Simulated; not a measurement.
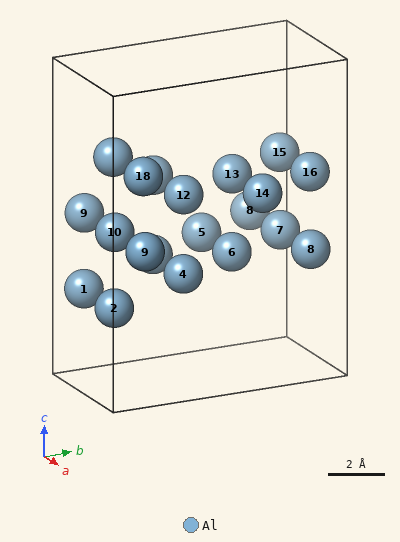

**Figure 1.** The structure (spheres-only view of the cell of the calculation, with the vacuum cut short, seen slightly off an axis; atoms are numbered from 1 in the order of the input).

## Single-point calculation of Al

Al (slab, 18 atoms in the cell), computed with DFT PBE, scalar-relativistic, plane waves, PAW, PAW set soft_1, no spin polarisation.

The structure derives from a Materials Project entry. Figures and captions count atoms from 1; the log counts them from 0 in places.

Input file:
```yaml
crystal:
  lattice:
    - [5.707086311, 0.0, 0.0]
    - [-1.4267715777, 9.7014842373, 0.0]
    - [0.0, 0.0, 20.2903703481]
  atoms:
    - { symbol: Al, position: [0.2662216041, 0.0648864163, 0.1971378507] }
    - { symbol: Al, position: [0.7662216041, 0.0648864163, 0.1971378507] }
    - { symbol: Al, position: [0.3354806058, 0.3419224231, 0.2462112388] }
    - { symbol: Al, position: [0.8354806058, 0.3419224231, 0.2462112388] }
    - { symbol: Al, position: [0.1493324061, 0.5973296244, 0.2560259164] }
    - { symbol: Al, position: [0.6493324061, 0.5973296244, 0.2560259164] }
    - { symbol: Al, position: [0.4631842064, 0.8527368258, 0.2658405941] }
    - { symbol: Al, position: [0.9631842064, 0.8527368258, 0.2658405941] }
    - { symbol: Al, position: [0.031977207, 0.1277109165, 0.3154271774] }
    - { symbol: Al, position: [0.531977207, 0.1277109165, 0.3154271774] }
    - { symbol: Al, position: [0.0997917582, 0.4042231291, 0.3707799915] }
    - { symbol: Al, position: [0.5997917582, 0.4042231291, 0.3707799915] }
    - { symbol: Al, position: [0.4144000518, 0.6596656508, 0.3785021759] }
    - { symbol: Al, position: [0.9144000518, 0.6596656508, 0.3785021759] }
    - { symbol: Al, position: [0.2263076905, 0.9110819252, 0.3874246333] }
    - { symbol: Al, position: [0.7263076905, 0.9110819252, 0.3874246333] }
    - { symbol: Al, position: [0.296242721, 0.1814071991, 0.4332286793] }
    - { symbol: Al, position: [0.796242721, 0.1814071991, 0.4332286793] }
basis:
  ecutwfc: 420
kpoints:
  mp_grid: { grid: [5, 3, 1] }
hamiltonian:
  xc: pbe
  pseudopotentials: { kind: paw, paw: { folder: soft_1 } }
scf:
  occupations: { method: gaussian, width: 0.1 }
output:
  forces: true
  eigenvalues: true
efield:
  axis: 3
  dipole_correction: true
  ramp_width: 0.04
```

Run on 2 threads of Arm Neoverse N1, 98 GiB of memory available, shared host.

Launched with:
```bash
dft run input.yaml --threads 2 --pin off --max-ram 6144MiB --backend cpu --events-out ev --progress --plain --runs-dir out
```

What the program printed:
```
Engine: dft, aarch64-unknown-linux-gnu
Pseudopotentials: kind: paw
Pseudopotential: Al, paw, valence charge 3, recommended cutoff 420 eV (normal), [file]
Functional definition: PBE
  parameter kappa = 0.804
  parameter beta = 0.06672455060314922
  exchange = pbe_x(kappa = kappa, mu = beta*pi^2/3)
  correlation = pbe_c(beta = beta)
Crystal: 18 atoms, lattice volume = 1123.421 Å³
Basis set: ecut = 420 eV, 22011 PW (Γ), exchange–correlation on 80×144×288 points (8 copies of the dense FFT grid, shifted against one another)
Bands: 45, of which v1, the nominal top of the filled ones, is band 27 counted from 1 (26 counted from 0)
Symmetry: 2 space group operations
Space group: P1 (ITA 1), of the structure as read, at distance tolerance 1.0e-4 Å
k-points: 8 of 15 (time reversal used)
Non-local potential: Al, projectors of the file, l = 0: 2, l = 1: 2, l = 2: 1
PAW form: soft (Blöchl's): semilocal exchange-correlation on the pseudo side does not see the compensation charge
PAW one-centre angular grid: Al, 110 points (default); XC on 64 Gauss nodes
Initial density: superposition of atomic densities (neutral atoms: chi_scale 0, normalization atom)
Initial wavefunctions: pseudopotential atomic-orbital guess
Functional: x = pbe(κ = 0.804, μ = 0.2195149727645171), c = pbe(β = 0.06672455060314922)
SCF iter   1: F=—  HF=-9671.707352 eV  |F-HF|=—  |Δ(HF+E_count)|=         —  Δρ=1.47e-2  dr2=1.37e1  ethr=3.10e-3  p=-0.000 e·Å  D=-3.26e-10 V/Å  ΔV_dip=0.00 eV  dr2_dipole=4.22e-3  V_vac-E_F(+/−)=6.08/6.08 eV  ⟨swp⟩=9.4  Hψ=2277  notcnv=0
efield: sawtooth ramp at fractional position 0.7952 (placed from the atoms, in the widest stretch of the axis that holds none; the zero of the levels goes with the place), width 0.0400; the density the first Hamiltonian is built on has a dipole p = -0.000 e·Å; the dipole correction subtracts the counter field D = -3.26e-10 V/Å, which shifts the + side's vacuum level by +0.00 eV against the − side's; the planar-averaged density in the ramp window peaks in size at 1.2e-8 e/Å³
preconditioner: auto → LDOS  [metal: Δε(μ)=0.068 eV  Ē_g=6.000 eV  σ=0.100 eV  W_gap=0.36  n_scr=86 (ndim 8)  ℏωp=8.1 eV  f_vac=0.545  D(μ)=8.61/eV (n_scr^D=26)  β→1.0]
SCF iter   2: F=—  HF=-9668.965240 eV  |F-HF|=—  |Δ(HF+E_count)|=    2.74e0  Δρ=7.33e-3  dr2=1.51e0  ethr=3.10e-3  p=0.012 e·Å  D=1.86e-3 V/Å  ΔV_dip=-0.04 eV  dr2_dipole=1.91e-3  V_vac-E_F(+/−)=4.00/4.03 eV  ⟨swp⟩=3.2  Hψ=839  notcnv=0  defer=67
SCF iter   3: F=—  HF=-9668.882950 eV  |F-HF|=—  |Δ(HF+E_count)|=   8.23e-2  Δρ=1.26e-3  dr2=1.05e-1  ethr=2.80e-3  p=-0.000 e·Å  D=-7.49e-5 V/Å  ΔV_dip=0.00 eV  dr2_dipole=4.81e-5  V_vac-E_F(+/−)=4.36/4.36 eV  ⟨swp⟩=2.4  Hψ=519  notcnv=0  defer=67
SCF iter   4: F=—  HF=-9668.869201 eV  |F-HF|=—  |Δ(HF+E_count)|=   1.37e-2  Δρ=3.13e-4  dr2=4.72e-3  ethr=1.95e-4  p=0.005 e·Å  D=7.95e-4 V/Å  ΔV_dip=-0.02 eV  dr2_dipole=6.70e-5  V_vac-E_F(+/−)=4.19/4.21 eV  ⟨swp⟩=2.1  Hψ=685  notcnv=0  defer=66
SCF iter   5: F=—  HF=-9668.869592 eV  |F-HF|=—  |Δ(HF+E_count)|=   3.91e-4  Δρ=1.00e-4  dr2=4.74e-4  ethr=8.75e-6  p=0.001 e·Å  D=1.38e-4 V/Å  ΔV_dip=-0.00 eV  dr2_dipole=4.44e-5  V_vac-E_F(+/−)=4.16/4.16 eV  ⟨swp⟩=2.1  Hψ=425  notcnv=0  defer=66
SCF iter   6: F=—  HF=-9668.869601 eV  |F-HF|=—  |Δ(HF+E_count)|=   9.15e-6  Δρ=2.63e-5  dr2=2.60e-5  ethr=8.78e-7  p=0.003 e·Å  D=5.36e-4 V/Å  ΔV_dip=-0.01 eV  dr2_dipole=1.63e-6  V_vac-E_F(+/−)=4.16/4.17 eV  ⟨swp⟩=2.0  Hψ=479  notcnv=0  defer=66
SCF iter   7: F=—  HF=-9668.869723 eV  |F-HF|=—  |Δ(HF+E_count)|=   1.23e-4  Δρ=9.43e-6  dr2=4.05e-6  ethr=4.81e-8  p=0.003 e·Å  D=4.32e-4 V/Å  ΔV_dip=-0.01 eV  dr2_dipole=1.04e-6  V_vac-E_F(+/−)=4.16/4.17 eV  ⟨swp⟩=2.2  Hψ=523  notcnv=0  defer=66
SCF iter   8: F=—  HF=-9668.869724 eV  |F-HF|=—  |Δ(HF+E_count)|=   1.14e-6  Δρ=2.09e-6  dr2=1.01e-7  ethr=7.50e-9  p=0.003 e·Å  D=4.77e-4 V/Å  ΔV_dip=-0.01 eV  dr2_dipole=3.15e-10  V_vac-E_F(+/−)=4.16/4.17 eV  ⟨swp⟩=2.6  Hψ=491  notcnv=0  defer=66
SCF iter   9: F=-9668.869725 eV  HF=-9668.869725 eV  |F-HF|=1.72e-8  |Δ(HF+E_count)|=   2.11e-7  Δρ=4.33e-7  dr2=3.31e-9  ethr=1.85e-10  p=0.003 e·Å  D=4.74e-4 V/Å  ΔV_dip=-0.01 eV  dr2_dipole=1.84e-10  V_vac-E_F(+/−)=4.16/4.17 eV  ⟨swp⟩=23.0  Hψ=2578  notcnv=0
SCF 1 converged in 9 iterations: F = -9668.869725 eV  dr2 = 3.31e-9
  greatest PAW one-centre occupation: 0.491 electrons in one spin orbital (limit 2), on the Al atom at site 1 (counted from 0), in its partial waves of l = 0
SCF converged after 9 iterations
Free energy (F): -9668.869725 eV
Harris-Foulkes:  -9668.869725 eV  (|F-HF|=1.72e-8)
Internal energy: -9668.823723 eV  (E = F + TS)
E sigma→0 (E₀):  -9668.846724 eV
Entropy (-TS):   -0.046002 eV (-2.556 meV/atom)
Fermi energy:    -0.872062 eV
Dipole field:    D = 0.000482 V/Å  (p = 0.002990 e·Å, saw-weighted, corrected)
Work function:   Φ+ = 4.1562 eV   Φ− = 4.1660 eV
Levels:          The Fermi level and band energies are counted from a zero that moves with the ramp; work functions are not
--- Per-component energies (eV) ---
  E_band       = -260.740661
  E_kinetic    = 369.624260
  E_local      = -8282.440702  (includes V_loc(G=0)·N_el)
  E_nonlocal   = 182.632407
  E_hartree    = 4014.307659
  E_xc         = -657.664998
  E_vxc        = -497.071205  (∫ρ·V_xc dr)
  E_paw        = -8448.040955  (= ΣΔE_a)
  E_vpaw       = -62.102157  (= ΣTr[D̂ρ^β])
  E_aug_tail   = -0.000035  (compensation charges beyond the density's cutoff)
  E_efield     = 0.000001  (sawtooth field / dipole correction)
  E_vefield    = -0.000815  (∫n·V_field dr)
  E_ewald      = 3152.758640
  E_smearing   = -0.046002  (= −TS)
  E_closure    = -0.000000  (closes the sum)
  Σ components = -9668.869725   (vs F -9668.869725, Δ=0.00e0)
--- Forces (eV/Å), atoms counted from 1 ---
  atom   1  Al    -0.00705117     0.15567017     0.03445658
  atom   2  Al    -0.00705117     0.15567017     0.03445658
  atom   3  Al     0.00425970     0.03480332     0.06221212
  atom   4  Al     0.00425970     0.03480332     0.06221212
  atom   5  Al     0.00036400    -0.07222384     0.02939420
  atom   6  Al     0.00036400    -0.07222384     0.02939420
  atom   7  Al     0.00468028    -0.10141321    -0.11861613
  atom   8  Al     0.00468028    -0.10141321    -0.11861613
  atom   9  Al     0.00120921     0.01004838    -0.00125711
  atom  10  Al     0.00120921     0.01004838    -0.00125711
  atom  11  Al     0.00089838    -0.01034995    -0.00118665
  atom  12  Al     0.00089838    -0.01034995    -0.00118665
  atom  13  Al    -0.00336541    -0.00925084    -0.00368984
  atom  14  Al    -0.00336541    -0.00925084    -0.00368984
  atom  15  Al    -0.00273250    -0.00086382    -0.00108596
  atom  16  Al    -0.00273250    -0.00086382    -0.00108596
  atom  17  Al     0.00173731    -0.00642297    -0.00023754
  atom  18  Al     0.00173731    -0.00642297    -0.00023754
  max |Σ_I F_I| component: 2.07e-5 eV/Å
--- Band table (eV; the first three rows and the last of 8) ---
  k-point 0: bands = ["-10.9334", "-9.3938", "-9.2950", "-8.6493", "-6.8386", "-6.8107", "-6.4274", "-6.3752", "-5.6739", "-5.4937", "-5.3941", "-4.8069", "-4.7170", "-4.2996", "-4.2092", "-4.1851", "-4.0114", "-3.2159", "-3.1286", "-3.0610", "-2.8350", "-2.5302", "-2.3636", "-1.9926", "-1.9510", "-1.8110", "-1.4968", "-1.4556", "-1.1371", "-0.7639", "0.0262", "0.3793", "0.6450", "0.7461", "0.7921", "0.9855", "1.0990", "1.1756", "1.1986", "1.5965", "1.6193", "1.6428", "1.7874", "2.0579", "2.5683"]
  k-point 1: bands = ["-10.7826", "-10.1738", "-8.5904", "-8.1585", "-7.5156", "-6.6324", "-6.4789", "-6.2746", "-5.8823", "-5.7806", "-5.2485", "-5.1779", "-4.6961", "-4.2619", "-4.1715", "-4.1124", "-3.5983", "-3.5421", "-3.2396", "-3.0090", "-2.7265", "-2.4085", "-2.2944", "-2.1098", "-1.8178", "-1.2216", "-1.1148", "-0.8930", "-0.6604", "-0.6501", "-0.2769", "-0.1623", "-0.1025", "0.0958", "0.4600", "0.6370", "0.9763", "1.0364", "1.3897", "1.4741", "1.5870", "1.9389", "1.9493", "2.4053", "2.4140"]
  k-point 2: bands = ["-10.7490", "-9.3208", "-9.0031", "-8.4676", "-8.0139", "-7.0462", "-6.7800", "-6.5065", "-5.8898", "-5.7602", "-5.2261", "-4.8629", "-4.4929", "-4.4569", "-4.3021", "-3.8030", "-3.5295", "-3.1526", "-3.0737", "-2.6326", "-2.5294", "-2.4795", "-2.3488", "-2.1816", "-1.9189", "-1.7050", "-1.2518", "-0.8558", "-0.7242", "-0.2809", "-0.1810", "0.1365", "0.1812", "0.4037", "0.5496", "0.9378", "1.0863", "1.2750", "1.6950", "1.7191", "1.9514", "2.1470", "2.3204", "2.3412", "2.6158"]
  k-point 7: bands = ["-10.1356", "-9.2500", "-9.0666", "-8.7452", "-7.9336", "-7.8045", "-6.9589", "-6.6511", "-6.1259", "-5.8744", "-5.7315", "-5.5328", "-5.2799", "-4.5998", "-3.9824", "-3.4462", "-3.1271", "-3.0436", "-2.8436", "-2.4839", "-2.3563", "-2.1541", "-1.8768", "-1.4391", "-1.0701", "-0.8236", "-0.7213", "-0.4755", "-0.3465", "0.0809", "0.2655", "0.3518", "0.4202", "0.4222", "0.5820", "0.9335", "1.1773", "1.4941", "1.5560", "1.6181", "1.7510", "1.8356", "2.3116", "2.3628", "2.5070"]
```

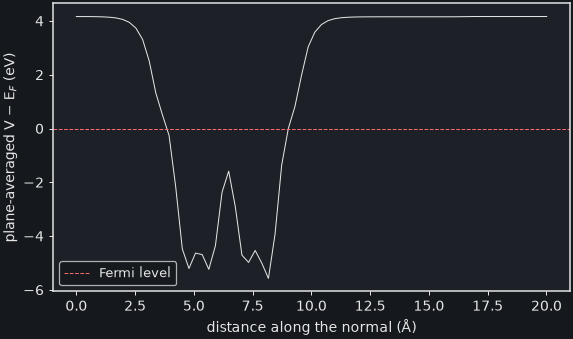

**Figure 2.** Plane average of the electrostatic potential energy of an electron across the cell, from the Fermi level. The vacuum level lies 4.16 eV above the Fermi level.

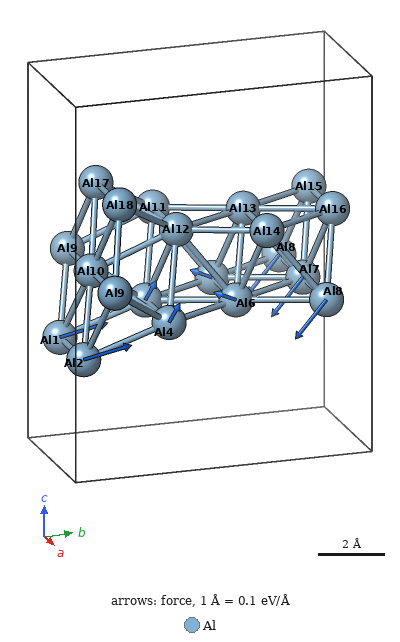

**Figure 3.** Forces on the atoms as blue arrows (ball-and-stick view of the cell of the calculation, with the vacuum cut short, seen slightly off an axis; atoms are numbered from 1 in the order of the input); the smallest are left out. The largest act on Al1, Al2, Al7, Al8 (0.16 eV/Å); Al5, Al6 (0.08 eV/Å); Al3, Al4 (0.07 eV/Å). The geometry is not a stationary point of this energy.

Summary:

| quantity | value |
| --- | --- |
| outcome | converged |
| electrons treated | 54 |
| free energy | −9668.8697 eV |
| work function, top face | 4.16 eV |
| work function, bottom face | 4.17 eV |
| Fermi energy | −0.872 eV |
| gap on the k-point mesh | none (metallic) |
| work function (upper face) | 4.16 eV |
| largest force (length of the vector) | 0.160 eV/Å |
| wall time | 41 s (CPU time 80 s) |
| peak memory | 1.1 GiB |
